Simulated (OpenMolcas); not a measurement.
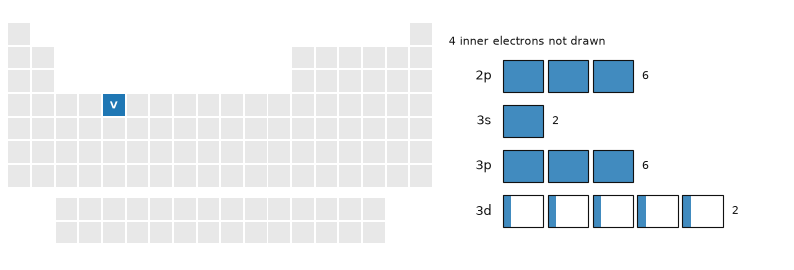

Figure 1. Left, the place of vanadium in the periodic table; right, the outer shells of the leading configuration of the lowest level: a box for each of the 2l + 1 orbitals, shaded by the share of the shell that is filled, with the electron count at the right.

**V³⁺: multiconfigurational calculation**

System: V³⁺, among 6 point charges of −2 e at 1.92 Å, octahedron (Oh), whose field is part of the energies.
Method: state-averaged SS-CASPT2, IPEA shift 0.25, imaginary shift 0.1 hartree, closed shells 3s 3p correlated, active space 2 electrons in the shell 3d, basis ANO-RCC-VDZP, DKH2 scalar Hamiltonian, spin-orbit coupling by RASSI with atomic mean-field integrals (OpenMolcas).

### Input
```
&GATEWAY
Coord
1

V 0.0 0.0 0.0
Basis=ANO-RCC-VDZP
Group=XYZ
NoMove
AngMom=0.0 0.0 0.0
AMFI
XField
3 Angstrom 0
1.920000 0.000000 0.000000 -2.000000
0.000000 1.920000 0.000000 -2.000000
0.000000 0.000000 1.920000 -2.000000
&SEWARD
&RASSCF
FileOrb=start.orb
Symmetry=1
Spin=3
nActEl=2 0 0
Inactive=3 6
Ras2=5 0
CIRoot=10 10 1
SDav=10
CIMx=300
Iter=120 100
PrWF=0.3
OrbListing=Nothing
MaxOrb=0
>>> COPY $Project.JobIph JOB001
&RASSCF
FileOrb=start.orb
Symmetry=1
Spin=1
nActEl=2 0 0
Inactive=3 6
Ras2=5 0
CIRoot=15 15 1
SDav=15
CIMx=300
Iter=120 100
PrWF=0.3
OrbListing=Nothing
MaxOrb=0
>>> COPY $Project.JobIph JOB002
&RASSI
NrOfJobIphs=2 10 15
1 2 3 4 5 6 7 8 9 10
1 2 3 4 5 6 7 8 9 10 11 12 13 14 15
IphNames
JOB001
JOB002
EJob
SpinOrbit
DIPRint=1.0
SOCoupling=1000.0
Subsets=2
Property=9
'ANGMOM' 1 'ANGMOM' 2 'ANGMOM' 3 'MLTPL  1' 1 'MLTPL  1' 2 'MLTPL  1' 3
'AMFI' 1 'AMFI' 2 'AMFI' 3
SOProperty=3
'ANGMOM' 1 'ANGMOM' 2 'ANGMOM' 3
>>> COPY JOB001 $Project.JobIph
&CASPT2
Multistate=10 1 2 3 4 5 6 7 8 9 10
NoMult
Frozen=2 3
IPEA=0.25
Imaginary=0.1
MaxIter=60
WThr=0.0 0.3 0.05
PrWF=0.5
NoMix
>>> COPY JOB002 $Project.JobIph
&CASPT2
Multistate=15 1 2 3 4 5 6 7 8 9 10 11 12 13 14 15
NoMult
Frozen=2 3
IPEA=0.25
Imaginary=0.1
MaxIter=60
WThr=0.0 0.3 0.05
PrWF=0.5
NoMix
```

The file start.orb holds starting orbitals from an earlier step. A driver script formed the levels outside the program, from RASSI's spin-orbit matrix and the CASPT2 energies (for multi-state variants, the effective Hamiltonian), averaged over the components of each term or state. The log and the time are those of the CASPT2 step.

Hardware: 1 thread of AMD EPYC (Zen 3), 192 GiB of memory available, shared host.

Launched with:
```bash
OMP_NUM_THREADS=1 MOLCAS_MEM=1689 MOLCAS_PROJECT=a pymolcas a.inp > a.log  # once for each step of the input, in one work folder
```

### Log (extracts)
```
--- CASPT2 ---
Orbital specifications:
      -----------------------

      Symmetry species                           1   2
                                                ag  au
      Frozen orbitals                            2   3
      Inactive orbitals                          1   3
      Active orbitals                            5   0
      Secondary orbitals                         7  13
      Deleted orbitals                           0   0
      Number of basis functions                 15  19
Type of calculation                        SS-CASPT2
      Fock operator                              state-specific
      IPEA shift                                 0.25
      Real shift                                 0.00
      Imaginary shift                            0.10
      The input orbitals will be transformed to quasi-canonical
Reference energy:        -956.3256709410
      E2 (Non-variational):      -0.2135195218
      Shift correction:          -0.0000990530
      E2 (Variational):          -0.2136185748
      Total energy:            -956.5392895158
      Residual norm:              0.0000004573
      Reference weight:           0.96041
      Contributions to the CASPT2 correlation energy
      Active & Virtual Only:         -0.0046212124
      One Inactive Excited:          -0.0725670902
      Two Inactive Excited:          -0.1363312192
Reference energy:        -956.3256709410
      E2 (Non-variational):      -0.2129704945
      Shift correction:          -0.0000972600
      E2 (Variational):          -0.2130677545
      Total energy:            -956.5387386954
      Residual norm:              0.0000004686
      Reference weight:           0.96068
      Contributions to the CASPT2 correlation energy
      Active & Virtual Only:         -0.0045785550
      One Inactive Excited:          -0.0721384610
      Two Inactive Excited:          -0.1362534785
::    CASPT2 Root  1     Total energy:   -956.53928952
::    CASPT2 Root  2     Total energy:   -956.53873870
::    CASPT2 Root  3     Total energy:   -956.53873881
::    CASPT2 Root  4     Total energy:   -956.51048355
::    CASPT2 Root  5     Total energy:   -956.51046905
::    CASPT2 Root  6     Total energy:   -956.50864066
::    CASPT2 Root  7     Total energy:   -956.47421211
::    CASPT2 Root  8     Total energy:   -956.45260309
::    CASPT2 Root  9     Total energy:   -956.45260252
::    CASPT2 Root 10     Total energy:   -956.45234057
--- CASPT2 ---
Orbital specifications:
      -----------------------

      Symmetry species                           1   2
                                                ag  au
      Frozen orbitals                            2   3
      Inactive orbitals                          1   3
      Active orbitals                            5   0
      Secondary orbitals                         7  13
      Deleted orbitals                           0   0
      Number of basis functions                 15  19
Type of calculation                        SS-CASPT2
      Fock operator                              state-specific
      IPEA shift                                 0.25
      Real shift                                 0.00
      Imaginary shift                            0.10
      The input orbitals will be transformed to quasi-canonical
Reference energy:        -956.2591703867
      E2 (Non-variational):      -0.2245270440
      Shift correction:          -0.0001680527
      E2 (Variational):          -0.2246950967
      Total energy:            -956.4838654833
      Residual norm:              0.0000001806
      Reference weight:           0.95615
      Contributions to the CASPT2 correlation energy
      Active & Virtual Only:         -0.0095727214
      One Inactive Excited:          -0.0727519786
      Two Inactive Excited:          -0.1422023440
Reference energy:        -956.2591703867
      E2 (Non-variational):      -0.2244400871
      Shift correction:          -0.0001681477
      E2 (Variational):          -0.2246082347
      Total energy:            -956.4837786214
      Residual norm:              0.0000001827
      Reference weight:           0.95617
      Contributions to the CASPT2 correlation energy
      Active & Virtual Only:         -0.0095720520
      One Inactive Excited:          -0.0727688945
      Two Inactive Excited:          -0.1420991405
::    CASPT2 Root  1     Total energy:   -956.48386548
::    CASPT2 Root  2     Total energy:   -956.48377862
::    CASPT2 Root  3     Total energy:   -956.48424193
::    CASPT2 Root  4     Total energy:   -956.47861376
::    CASPT2 Root  5     Total energy:   -956.47857239
::    CASPT2 Root  6     Total energy:   -956.43644224
::    CASPT2 Root  7     Total energy:   -956.43644177
::    CASPT2 Root  8     Total energy:   -956.43637319
::    CASPT2 Root  9     Total energy:   -956.43194205
::    CASPT2 Root 10     Total energy:   -956.42156062
::    CASPT2 Root 11     Total energy:   -956.42152354
::    CASPT2 Root 12     Total energy:   -956.42155078
::    CASPT2 Root 13     Total energy:   -956.40073578
::    CASPT2 Root 14     Total energy:   -956.40063358
::    CASPT2 Root 15     Total energy:   -956.30533657
```

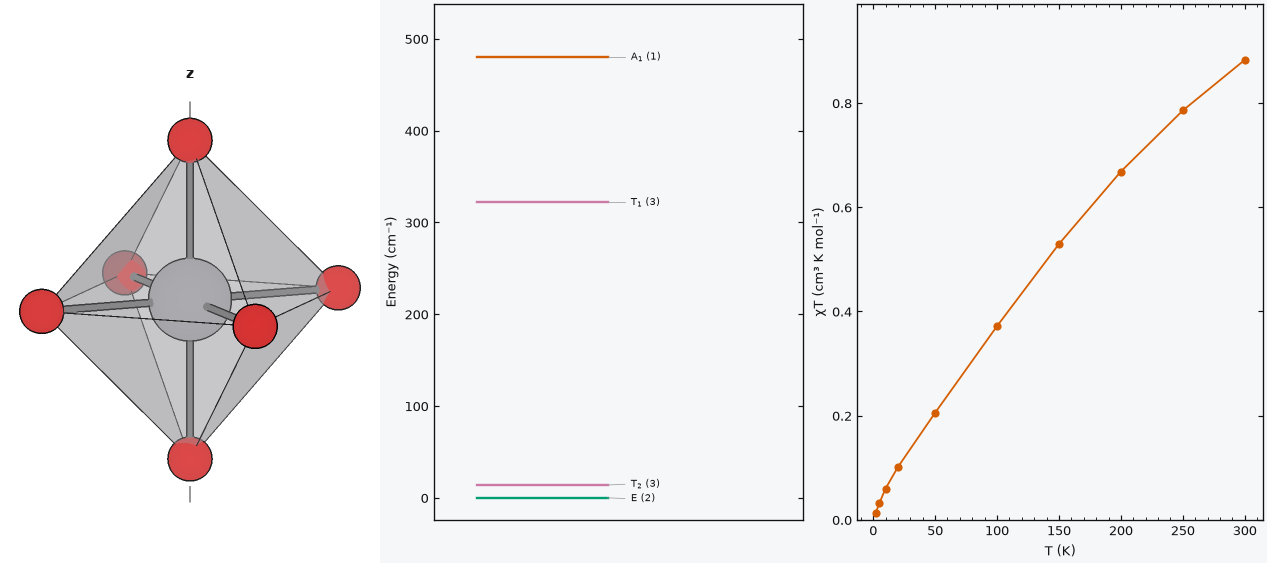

Figure 2. V³⁺ (3d²) among 6 point charges of −2 e at 1.92 Å, arranged as: octahedron (Oh), with its levels and susceptibility. Labels give the representation in O, Td, D4 or D3 as the site allows (double group for half-integer spin) where it could be assigned and, in brackets, the degeneracy; spin-free states, where drawn, share the zero of the spin-orbit levels. Powder susceptibility by Van Vleck's formula. The ground level is E, doubly degenerate, 100 % from states of spin multiplicity 3. Its principal g values are all close to zero. The next level lies at 14 cm⁻¹ (T₂). χT is 0.0128 cm³ K mol⁻¹ at 2 K and 0.883 at 300 K, an effective moment of 2.66 μB.

### Key numbers

- outcome: converged; degenerate states are split by up to 404 cm⁻¹
- energy of the lowest spin-free term: −956.53892 hartree
- energy of the lowest spin-orbit level: −956.53973 hartree
- CASPT2 correlation energy: −0.2133 hartree
- largest spread among components of a term: 404.5 cm⁻¹
- lowest reference weight: 0.947
- wall time: 3.8 s
- peak memory: 0.35 GiB

### Remarks

The components of ³T2, which symmetry makes degenerate, are split by 404 cm⁻¹ in CASPT2, and those of 3 more by over 50 cm⁻¹. This is an artefact; the levels of such states rest on averages and are uncertain by about as much. Limits: point charges lack covalency, field too small at true ligand charges.
